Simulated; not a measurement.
## CeSb: parallel and opposed starts

Does CeSb prefer parallel or opposed moments?

Method: PBE with U = 6 eV on Ce f; plane-wave spin-polarised DFT, collinear, default PAW files, self-consistent single point.

The database entry behind the starting cell differs from later determinations by our own check (about 0.3 % short), so it need not match the best structure at ambient conditions.

In doubt: a part-filled 4f shell, where there is one, can sit in one of many states, so energies may not be the lowest and differences between runs may mislead.

## (1) The structure

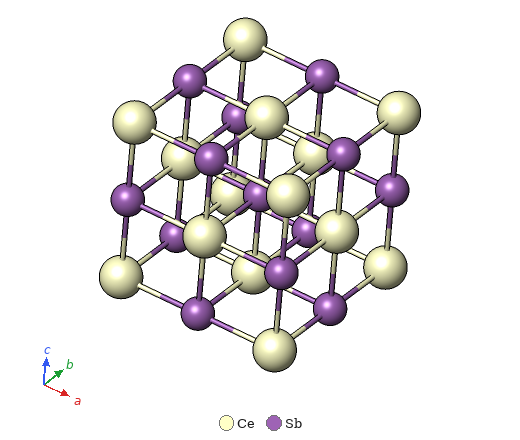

The cell as given, from a free direction (cerium light yellow, antimony purple). This picture shows the conventional cell, with its axes. Some periodic images of atoms are drawn too.

## (2) Run 1 (ferro +)

The density is converged from the given moments; the state reached depends on that start.

All moments start parallel, the simplest order.

input.yaml reads:

```yaml
crystal:
  lattice:
    - [0.0, 3.1995, 3.1995]
    - [3.1995, 0.0, 3.1995]
    - [3.1995, 3.1995, 0.0]
  atoms:
    - { symbol: Ce, position: [0.0, 0.0, 0.0], spin: 1.0 }
    - { symbol: Sb, position: [0.5, 0.5, 0.5] }
magnetization:
  spin_polarized: true
kpoints:
  mp_grid: { grid: [12, 12, 12] }
hamiltonian:
  xc: pbe
  hubbard: { sites: [{ species: Ce, l: f, u_eff: 6.0 }] }
scf:
  occupations: { method: fermi_dirac, width: 0.1 }
checkpoint:
  write: ground.run
  compress: false
  write_wavefunctions: false
  write_every: 100000
```

Run with:

```
$ dft run input.yaml --threads 2 --pin off --max-ram 5120MiB --backend cpu --events-out ev --progress --plain --runs-dir out
```

Numbers of over 12 decimals in the logs are rounded to 6 here.

The log of the run:

```text
Ce: projections on atomic orbitals take those of the free atom [Kr 4d10] 4f1 5s2 5p6 5d1 6s2, of charge +0.00 (hamiltonian.pseudopotentials.projection_atoms); the dataset's partial waves leave at most 1.4e-5 of an orbital's norm unspanned inside its sphere
Sb: projections on atomic orbitals take those of the free atom [Kr] 4d10 5s2 5p3, of charge +0.00 (hamiltonian.pseudopotentials.projection_atoms); the dataset's partial waves leave at most 3.6e-6 of an orbital's norm unspanned inside its sphere
band count auto-derived: 24 (N_el = 27.0; filled up to band 14; 18 by the electrons, moments and atoms)
Engine: dft, aarch64-unknown-linux-gnu
Pseudopotentials: kind: paw
Pseudopotential: Ce, paw, valence charge 12, recommended cutoff 420 eV (normal), Ce.paw
Pseudopotential: Sb, paw, valence charge 15, recommended cutoff 420 eV (normal), Sb.paw
Functional definition: PBE
  parameter kappa = 0.804
  parameter beta = 0.066725
  exchange = pbe_x(kappa = kappa, mu = beta*pi^2/3)
  correlation = pbe_c(beta = beta)
Crystal: 2 atoms, lattice volume = 65.505 Å³
Basis set: ecut = 420 eV, 1243 PW (Γ)
Bands: 27, of which v1, the nominal top of the filled ones, is band 14 counted from 1 (13 counted from 0)
Symmetry: 48 space group operations
Space group: Fm-3m (ITA 225), of the structure as read, at distance tolerance 4.0e-5 Å
Magnetic group: BNS 225.116 (UNI 1618), of the structure as read, at distance tolerance 4.0e-5 Å
k-points: 72 of 1728
Non-local potential: Ce, projectors of the file, l = 0: 3, l = 1: 2, l = 2: 2, l = 3: 3
Non-local potential: Sb, projectors of the file, l = 0: 2, l = 1: 2, l = 2: 2, l = 3: 2
PAW form: soft (Blöchl's): semilocal exchange-correlation on the pseudo side does not see the compensation charge
PAW one-centre angular grid: Ce, 590 points (default); XC on 64 Gauss nodes
PAW one-centre angular grid: Sb, 590 points (default); XC on 64 Gauss nodes
Initial density: superposition of atomic densities (chi_scale 0.1, normalization cell, long waves kept (reshape's long-wave potential 0.00 eV rms))
Initial wavefunctions: pseudopotential atomic-orbital guess
Functional: x = pbe(κ = 0.804, μ = 0.219515), c = pbe(β = 0.066725)
SCF iter   1: F=—  HF=-13062.292875 eV  |F-HF|=—  |Δ(HF+E_count)|=         —  Δρ=7.54e-2 (↑2.65e-2 ↓7.54e-2)  dr2=1.82e0  dr2_m=5.36e-1  M=0.998 μB ∫|m|=1.038 μB  β_m=0.30  ethr=3.10e-3  ⟨swp⟩=5.6  Hψ=18678  notcnv=0  defer=42
preconditioner: auto → Kerker (q_TF=auto, 2.354 Å⁻¹)  [metal: Δε(μ)=0.003 eV  Ē_g=7.038 eV  σ=0.100 eV  W_gap=0.01  n_scr=14 (ndim 8)  ℏωp=13.8 eV  f_vac=0.001  D(μ)=7.90/eV (n_scr^D=112)]
spin=Collinear: Kerker preconditioning applied to the charge; magnetization (m = ρ↑ − ρ↓) channel mixes plain (no charge-response kernel on spin).
SCF iter   2: F=—  HF=-13061.911948 eV  |F-HF|=—  |Δ(HF+E_count)|=   3.81e-1  Δρ=5.39e-2 (↑1.85e-2 ↓5.39e-2)  dr2=8.82e-1  dr2_m=2.84e-1  M=0.999 μB ∫|m|=1.041 μB  β_m=0.64  ethr=3.10e-3  ⟨swp⟩=2.5  Hψ=7489  notcnv=0
SCF iter   3: F=—  HF=-13061.721357 eV  |F-HF|=—  |Δ(HF+E_count)|=   1.91e-1  Δρ=3.13e-3 (↑3.04e-3 ↓3.13e-3)  dr2=1.46e-2  dr2_m=5.40e-4  M=0.997 μB ∫|m|=1.048 μB  β_m=0.81  ethr=3.10e-3  ⟨swp⟩=3.1  Hψ=9062  notcnv=0
SCF iter   4: F=—  HF=-13061.722640 eV  |F-HF|=—  |Δ(HF+E_count)|=   1.28e-3  Δρ=9.50e-4 (↑9.50e-4 ↓6.74e-4)  dr2=1.36e-3  dr2_m=7.16e-5  M=1.002 μB ∫|m|=1.052 μB  β_m=0.90  ethr=5.40e-5  ⟨swp⟩=2.0  Hψ=8063  notcnv=0
SCF iter   5: F=—  HF=-13061.723793 eV  |F-HF|=—  |Δ(HF+E_count)|=   1.15e-3  Δρ=2.30e-4 (↑2.30e-4 ↓2.05e-4)  dr2=1.80e-4  dr2_m=1.27e-6  M=1.003 μB ∫|m|=1.052 μB  β_m=0.95  ethr=5.03e-6  ⟨swp⟩=2.7  Hψ=6506  notcnv=0
SCF iter   6: F=—  HF=-13061.723820 eV  |F-HF|=—  |Δ(HF+E_count)|=   2.66e-5  Δρ=8.50e-5 (↑8.50e-5 ↓7.89e-5)  dr2=2.19e-5  dr2_m=9.14e-8  M=1.003 μB ∫|m|=1.052 μB  β_m=0.98  ethr=6.65e-7  ⟨swp⟩=2.4  Hψ=6005  notcnv=0
Initial density: handed on by an earlier stage of this run
SCF iter   1: F=—  HF=-13061.725679 eV  |F-HF|=—  |Δ(HF+E_count)|=         —  Δρ=1.67e-2 (↑1.67e-2 ↓7.18e-4)  dr2=3.57e-2  dr2_m=4.48e-2  M=1.012 μB ∫|m|=1.076 μB  ethr=3.70e-6  ⟨swp⟩=8.7  Hψ=23633  notcnv=0  defer=99
iteration 1: the SCF starts in the orbital order of the open f shells that the search before it chose, by its bands or by converging an SCF in each of two, with that order's moments; no other order was found more than 0.2 meV higher (one found slightly lower counts as degenerate)
preconditioner: auto → Kerker (q_TF=auto, 2.354 Å⁻¹)  [metal: Δε(μ)=0.067 eV  Ē_g=7.423 eV  σ=0.100 eV  W_gap=0.16  n_scr=14 (ndim 8)  ℏωp=13.8 eV  f_vac=0.002  D(μ)=0.44/eV (n_scr^D=0)]
spin=Collinear: Kerker preconditioning applied to the charge; magnetization (m = ρ↑ − ρ↓) channel mixes plain (no charge-response kernel on spin).
SCF iter   2: F=—  HF=-13061.731416 eV  |F-HF|=—  |Δ(HF+E_count)|=   5.74e-3  Δρ=9.25e-4 (↑4.94e-4 ↓9.25e-4)  dr2=8.98e-4  dr2_m=1.50e-4  M=1.012 μB ∫|m|=1.085 μB  β_m=0.30  ethr=3.70e-6  ⟨swp⟩=3.0  Hψ=11543  notcnv=0
SCF iter   3: F=—  HF=-13061.731400 eV  |F-HF|=—  |Δ(HF+E_count)|=   1.66e-5  Δρ=6.84e-4 (↑3.49e-4 ↓6.84e-4)  dr2=4.67e-4  dr2_m=8.27e-5  M=1.013 μB ∫|m|=1.085 μB  β_m=0.65  ethr=3.33e-6  ⟨swp⟩=1.0  Hψ=3888  notcnv=0
SCF iter   4: F=—  HF=-13061.731415 eV  |F-HF|=—  |Δ(HF+E_count)|=   1.56e-5  Δρ=6.61e-5 (↑3.61e-5 ↓6.61e-5)  dr2=3.34e-6  dr2_m=8.54e-7  M=1.013 μB ∫|m|=1.087 μB  β_m=0.76  ethr=1.73e-6  ⟨swp⟩=2.1  Hψ=5273  notcnv=0
SCF iter   5: F=—  HF=-13061.731417 eV  |F-HF|=—  |Δ(HF+E_count)|=   2.37e-6  Δρ=1.47e-5 (↑1.12e-5 ↓1.47e-5)  dr2=2.42e-7  dr2_m=1.71e-8  M=1.013 μB ∫|m|=1.087 μB  β_m=0.86  ethr=1.24e-8  ⟨swp⟩=2.0  Hψ=5873  notcnv=0
SCF iter   6: F=-13061.731418 eV  HF=-13061.731418 eV  |F-HF|=9.98e-9  |Δ(HF+E_count)|=   2.20e-7  Δρ=3.96e-6 (↑3.25e-6 ↓3.96e-6)  dr2=3.48e-8  dr2_m=2.75e-10  M=1.013 μB ∫|m|=1.087 μB  ethr=3.70e-10  ⟨swp⟩=5.1  Hψ=15436  notcnv=0
SCF 1 converged in 6 iterations: F = -13061.731418 eV  dr2 = 3.48e-8
  greatest PAW one-centre occupation: 0.995 electrons in one spin orbital (limit 2), on the Sb atom at site 1 (counted from 0), in its partial waves of l = 2
SCF converged after 12 iterations (6 of them in the search for the orbital order of the open f shells)
Magnetization: 1.0132 μB (14.0066 up, 12.9934 down)
Absolute magnetization: 1.0696 μB (∫|ρ↑−ρ↓|, with the PAW one-centre terms)
Spin contamination: 0.0116 ħ² per cell (⟨S²⟩ above its minimum at these occupations)
Per-site moments (μB) at R_I (Å): [(0.993054, 1.319794), (-0.014750, 1.319794)]
Free energy (F): -13061.731418 eV
Harris-Foulkes:  -13061.731418 eV  (|F-HF|=9.98e-9)
Internal energy: -13061.720418 eV  (E = F + TS)
E sigma→0 (E₀):  -13061.725918 eV
Entropy (-TS):   -0.010999 eV (-5.500 meV/atom)
Fermi energy:    10.538828 eV
--- Per-component energies (eV) ---
  E_band       = -197.467238
  E_kinetic    = 575.871914
  E_local      = -2110.551890  (includes V_loc(G=0)·N_el)
  E_nonlocal   = 325.090038
  E_hartree    = 910.224489
  E_xc         = -360.863926
  E_vxc        = -343.018926  (∫ρ·V_xc dr)
  E_hubbard    = 0.176988  (on-site DFT+U / exact-exchange correction)
  E_vhub       = -2.815749  (the Hubbard potential's part of the band-sum identity)
  E_paw        = -10056.726669  (= ΣΔE_a)
  E_vpaw       = -462.487519  (= ΣTr[D̂ρ^β])
  E_aug_tail   = -0.000001  (compensation charges beyond the density's cutoff)
  E_ewald      = -2344.941360
  E_smearing   = -0.010999  (= −TS)
  E_closure    = 0.000000  (closes the sum)
  Σ components = -13061.731418   (vs F -13061.731418, Δ=0.00e0)
--- Band table (eV; the first three rows and the last of 144) ---
  k-point 0 ↑: bands = [... 10 lower, 7.3637, 10.9705, 10.9705, 10.9705, 11.5102, 11.5102, 11.5102, 12.2474, ... 9 higher]
  k-point 1 ↑: bands = [... 10 lower, 7.3703, 10.3670, 10.5454, 10.5454, 11.6470, 11.6470, 11.7830, 12.6672, ... 9 higher]
  k-point 2 ↑: bands = [... 10 lower, 7.3880, 9.4266, 9.9203, 9.9203, 11.9092, 11.9092, 12.0141, 13.2962, ... 9 higher]
  k-point 71 ↓: bands = [... 10 lower, 8.5636, 8.8987, 8.8987, 12.8819, 12.8819, 13.9832, 14.2276, 14.3276, ... 9 higher]
Occupation matrices written to <dir>
```

It took 57 s on 2 threads of Arm Neoverse N1, shared host; peak memory 0.62 GiB.

Reading the cycles: dr2 is the Hartree energy of the density residual (eV), the measure of convergence; HF is the Harris–Foulkes estimate of the energy, which meets the free energy F at convergence.

Site moment by atom:

```
atom  site moment (μB)
 Ce1             0.993
 Sb2            -0.015
```

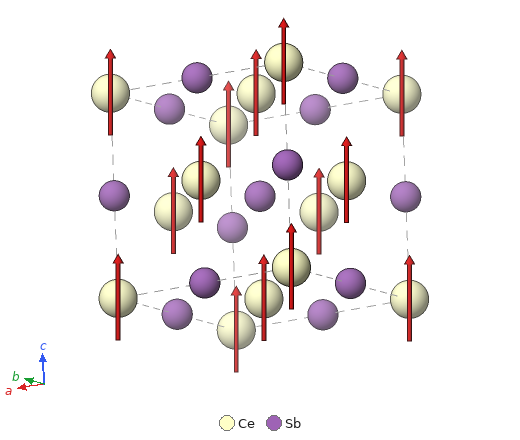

Site moment as arrows, the longest 0.993 μB. Up and down stand for the sign. Arrows give size and sign along the axis of quantisation, drawn up and down the page. Some periodic images of atoms are drawn too.

The run ends ferromagnetic, with moments up to 0.993 μB.

## (3) Order 2, typed as antiferro q=(0,1/2,1/2) +−

Wavevectors q are in fractions of the reciprocal vectors of the first cell as typed.

Now an order with opposed moments, at the same cutoff and smearing.

To compare like with like, the orbital state of the lowest run so far is carried over.

This order needs a doubled cell of 4 atoms.

input.yaml reads:

```yaml
crystal:
  lattice:
    - [0.0, 3.1995, 3.1995]
    - [6.399, 0.0, 6.399]
    - [6.399, 3.1995, 3.1995]
  atoms:
    - { symbol: Ce, position: [0.0, 0.0, 0.0], spin: 1.0 }
    - { symbol: Ce, position: [0.0, 0.5, 0.0], spin: -1.0 }
    - { symbol: Sb, position: [0.5, 0.0, 0.5] }
    - { symbol: Sb, position: [0.5, 0.5, 0.5] }
magnetization:
  spin_polarized: true
kpoints:
  mp_grid: { grid: [12, 6, 12] }
hamiltonian:
  xc: pbe
  hubbard:
    occupation_matrices:
      a0_more:
        matrix:
          - [0.0077, 0.0, 0.0, 0.0, 0.0, 0.0, 0.0]
          - [0.0, 0.0046, 0.0, 0.0, 0.0, -0.0024, 0.0]
          - [0.0, 0.0, 0.0046, 0.0, 0.0, 0.0, 0.0024]
          - [0.0, 0.0, 0.0, 0.0028, 0.0, 0.0, 0.0]
          - [0.0, 0.0, 0.0, 0.0, 0.998, 0.0, 0.0]
          - [0.0, -0.0024, 0.0, 0.0, 0.0, 0.0058, 0.0]
          - [0.0, 0.0, 0.0024, 0.0, 0.0, 0.0, 0.0058]
      a0_less:
        matrix:
          - [0.0061, 0.0, 0.0, 0.0, 0.0, 0.0, 0.0]
          - [0.0, 0.0039, 0.0, 0.0, 0.0, -0.0017, 0.0]
          - [0.0, 0.0, 0.0039, 0.0, 0.0, 0.0, 0.0017]
          - [0.0, 0.0, 0.0, 0.0026, 0.0, 0.0, 0.0]
          - [0.0, 0.0, 0.0, 0.0, 0.002, 0.0, 0.0]
          - [0.0, -0.0017, 0.0, 0.0, 0.0, 0.0048, 0.0]
          - [0.0, 0.0, 0.0017, 0.0, 0.0, 0.0, 0.0048]
    sites:
      - { site: 0, l: f, u_eff: 6.0, starting_ns: [{ spin: up, occupation_matrix: a0_more }, { spin: down, occupation_matrix: a0_less }] }
      - { site: 1, l: f, u_eff: 6.0, starting_ns: [{ spin: up, occupation_matrix: a0_less }, { spin: down, occupation_matrix: a0_more }] }
scf:
  occupations: { method: fermi_dirac, width: 0.1 }
  lower_state_search: "off"
checkpoint:
  write: ground.run
  compress: false
  write_wavefunctions: false
  write_every: 100000
```

The log of the run:

```text
Warning: crystal.symmetry: narrowed to the stabiliser of the occupation matrices — unitary ops 16 → 8, anti-unitary 16 → 8; lowered by the specified shells (site 0, l: f), (site 1, l: f); largest admitted image defect 3.5e-18, smallest excluded 7.4e-5 — at a rounding scale rather than a splitting's, so precision (not physics) most likely lowered the group: (i) a fixed point transcribed at too few decimals — re-emit the block at full precision (to 7 decimals or more, rounded to nearest) from a symmetrised source (a converged report's `n_mat` / `n_mat_spinor`) (of a frozen-density pass: in the run whose state it reads); [rest of the remark cut]
[...]
band count auto-derived: 46, from the close of a first SCF at 34 (N_el = 54.0; filled up to band 27; 34 by the electrons, moments and atoms)
[...]
Crystal: 4 atoms, lattice volume = 131.011 Å³
Basis set: ecut = 420 eV, 2541 PW (Γ)
Bands: 34, of which v1, the nominal top of the filled ones, is band 27 counted from 1 (26 counted from 0)
Symmetry: 8 space group operations
k-points: 154 of 864
[...]
Starting moments: Σ|m| = 2 μB on 2 of 4 sites
[...]
SCF iter   1: F=—  HF=-26124.053594 eV  |F-HF|=—  |Δ(HF+E_count)|=         —  Δρ=5.79e-2 (↑5.79e-2 ↓5.79e-2)  dr2=4.40e0  dr2_m=9.63e-1  M=0.000 μB ∫|m|=1.946 μB  β_m=1.00  ethr=3.10e-3  ⟨swp⟩=8.9  Hψ=26325  notcnv=0
[...]
SCF iter   5: F=—  HF=-26123.422719 eV  |F-HF|=—  |Δ(HF+E_count)|=   5.56e-2  Δρ=7.88e-4 (↑7.88e-4 ↓7.88e-4)  dr2=1.72e-3  dr2_m=1.50e-5  M=0.000 μB ∫|m|=2.196 μB  β_m=0.30  ethr=5.50e-5  ⟨swp⟩=4.7  Hψ=12768  notcnv=0  defer=90
[...]
spin-set hold released at iteration 5 (site moments contracting): the magnetisation degrees of freedom join the quasi-Newton model from the next iteration; the mixer history was flushed
SCF iter   6: F=—  HF=-26123.443419 eV  |F-HF|=—  |Δ(HF+E_count)|=   2.07e-2  Δρ=5.31e-4 (↑5.31e-4 ↓5.31e-4)  dr2=9.43e-4  dr2_m=5.65e-6  M=0.000 μB ∫|m|=2.196 μB  β_m=0.65  ethr=3.19e-6  ⟨swp⟩=3.2  Hψ=10661  notcnv=0  defer=53
[...]
SCF iter  11: F=-26123.464817 eV  HF=-26123.464817 eV  |F-HF|=3.34e-9  |Δ(HF+E_count)|=   5.01e-9  Δρ=1.93e-6 (↑1.93e-6 ↓1.93e-6)  dr2=1.46e-8  dr2_m=1.22e-11  M=0.000 μB ∫|m|=2.193 μB  ethr=1.85e-10  ⟨swp⟩=15.9  Hψ=33654  notcnv=0
SCF 1, on 34 bands, converged in 11 iterations: F = -26123.464817 eV; the run's SCF on all bands comes behind
[...]
The result of the SCF on 34 bands, without forces or a stress, told ahead of the SCF on all bands, whose result is the run's:
SCF converged after 11 iterations
Magnetization: 0.0000 μB (27.0000 up, 27.0000 down)
Absolute magnetization: 2.1589 μB (∫|ρ↑−ρ↓|, with the PAW one-centre terms)
[...]
Per-site moments (μB) at R_I (Å): [(1.002504, 1.319794), (-1.002504, 1.319794), (0.00872928, 1.319794), (-0.00872928, 1.319794)]
Free energy (F): -26123.464817 eV
[...]
Internal energy: -26123.442858 eV  (E = F + TS)
E sigma→0 (E₀):  -26123.453837 eV
Entropy (-TS):   -0.021959 eV (-5.490 meV/atom)
Fermi energy:    10.539177 eV
[...]
--- Specified on-site occupations, and those of the state reported ---
  electrons in the specified blocks: 2.1148 specified, 2.1132 found
  site 1 (l=f) ↑: largest change of an orbital's occupation 0.0016; electrons 0.0281 specified, 0.0265 found; spectral distance 0.0016
  site 0 (l=f) ↓: largest change of an orbital's occupation 0.0016; electrons 0.0281 specified, 0.0265 found; spectral distance 0.0016
[...]
--- Band table (eV; the first three rows and the last of 308) ---
  k-point 0 ↑: bands = [... 23 lower, 10.2309, 10.2309, 10.9951, 10.9957, 10.9957, 11.6011, 11.6011, 11.6123, ... 3 higher]
  k-point 1 ↑: bands = [... 23 lower, 10.0636, 10.3986, 10.5623, 10.5628, 10.6049, 11.7331, 11.7403, 11.8646, ... 3 higher]
  k-point 2 ↑: bands = [... 23 lower, 9.4542, 9.6875, 9.9295, 9.9300, 11.1029, 11.9947, 12.0034, 12.0878, ... 3 higher]
  k-point 153 ↓: bands = [... 23 lower, 8.8613, 8.8613, 8.8680, 8.8680, 12.7310, 12.7310, 12.8134, 12.8134, ... 3 higher]
Bands: 46, of which v1, the nominal top of the filled ones, is band 27 counted from 1 (26 counted from 0)
[...]
Starting moments: Σ|m| = 2 μB on 2 of 4 sites; this step starts from the density that it was given
iter 1 solved again at ethr=7.76e-7 eV; its pass at ethr=3.10e-3 eV (dr2=4.19e-4 eV) is discarded
SCF iter   1: F=—  HF=-26123.464817 eV  |F-HF|=—  |Δ(HF+E_count)|=         —  Δρ=3.06e-6 (↑3.06e-6 ↓3.06e-6)  dr2=2.53e-8  dr2_m=1.11e-10  M=0.000 μB ∫|m|=2.193 μB  β_m=0.30  ethr=7.76e-7  ⟨swp⟩=3.0  Hψ=45276  notcnv=0
eigensolver tolerance schedule: the retry pair's looser diagonalisation over-reported the residual by 16539.63 of it (diagonalisation noise at an unbounded share of the residual, at the tolerance the schedule requests for it); recorded, not acted on — ethr = c·dr2/N_el stays at c = 1.0e-1
[...]
SCF iter   2: F=-26123.464817 eV  HF=-26123.464817 eV  |F-HF|=1.75e-10  |Δ(HF+E_count)|=   3.30e-8  Δρ=1.22e-6 (↑1.22e-6 ↓1.22e-6)  dr2=7.32e-9  dr2_m=1.07e-11  M=0.000 μB ∫|m|=2.193 μB  ethr=4.69e-11  ⟨swp⟩=7.9  Hψ=32736  notcnv=0
SCF 2 converged in 2 iterations: F = -26123.464817 eV  dr2 = 7.32e-9
SCF converged after 13 iterations (11 of them on 34 bands)
Magnetization: 0.0000 μB (27.0000 up, 27.0000 down)
Absolute magnetization: 2.1590 μB (∫|ρ↑−ρ↓|, with the PAW one-centre terms)
[...]
Per-site moments (μB) at R_I (Å): [(1.002504, 1.319794), (-1.002504, 1.319794), (0.00872957, 1.319794), (-0.00872957, 1.319794)]
Free energy (F): -26123.464817 eV
[...]
Internal energy: -26123.442858 eV  (E = F + TS)
E sigma→0 (E₀):  -26123.453837 eV
Entropy (-TS):   -0.021959 eV (-5.490 meV/atom)
Fermi energy:    10.539176 eV
[...]
--- Specified on-site occupations, and those of the state reported ---
  electrons in the specified blocks: 2.1148 specified, 2.1132 found
[...]
--- Band table (eV; the first three rows and the last of 308) ---
  k-point 0 ↑: bands = [... 23 lower, 10.2309, 10.2309, 10.9951, 10.9957, 10.9957, 11.6011, 11.6011, 11.6123, ... 15 higher]
  k-point 1 ↑: bands = [... 23 lower, 10.0636, 10.3986, 10.5623, 10.5628, 10.6049, 11.7331, 11.7403, 11.8646, ... 15 higher]
  k-point 2 ↑: bands = [... 23 lower, 9.4542, 9.6875, 9.9295, 9.9300, 11.1029, 11.9948, 12.0034, 12.0878, ... 15 higher]
  k-point 153 ↓: bands = [... 23 lower, 8.8613, 8.8613, 8.8680, 8.8680, 12.7310, 12.7310, 12.8134, 12.8134, ... 15 higher]
Occupation matrices written to <dir>
```

Elapsed: 1.8 min, on 2 threads; peak memory 1.6 GiB; 3.5 min of CPU time.

Site moment by atom:

```
atom  site moment (μB)
 Ce1              1.00
 Ce2             -1.00
 Sb3              0.01
 Sb4             -0.01
```

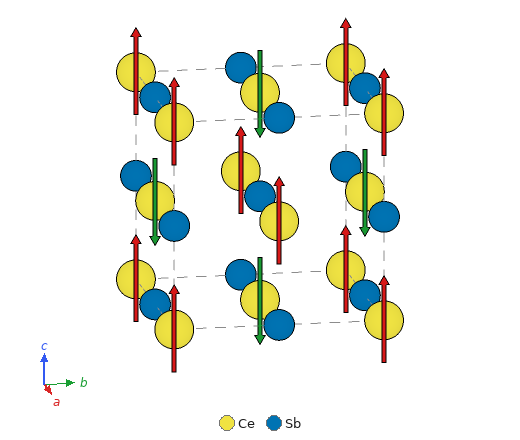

Site moment as arrows, the longest 1.00 μB. Up and down stand for the sign. Arrows give size and sign along the axis of quantisation, drawn up and down the page. The two directions have two colours. Some periodic images of atoms are drawn too.

The run ends antiferromagnetic, with moments up to 1.00 μB, 0.495 meV an atom below the first run in free energy.

(Continued in part 2 of 2.)

[Logs and program files are shortened in this print: banners, set-up blocks, solver, clock and traceback lines can be left out without a mark of their own.]

[Logs are printed without paths, hosts, clocks, repeated set-up lines and the standing remarks that a program may print on its own settings, such as how far it seeks lower states.]

[Hosts, paths, dates, database ids (printed as entryN), source tags and the programs' standing remarks are cut or masked in the printed files.]

[Where a cell is said to come from a database of computed structures, the database is the Materials Project.]
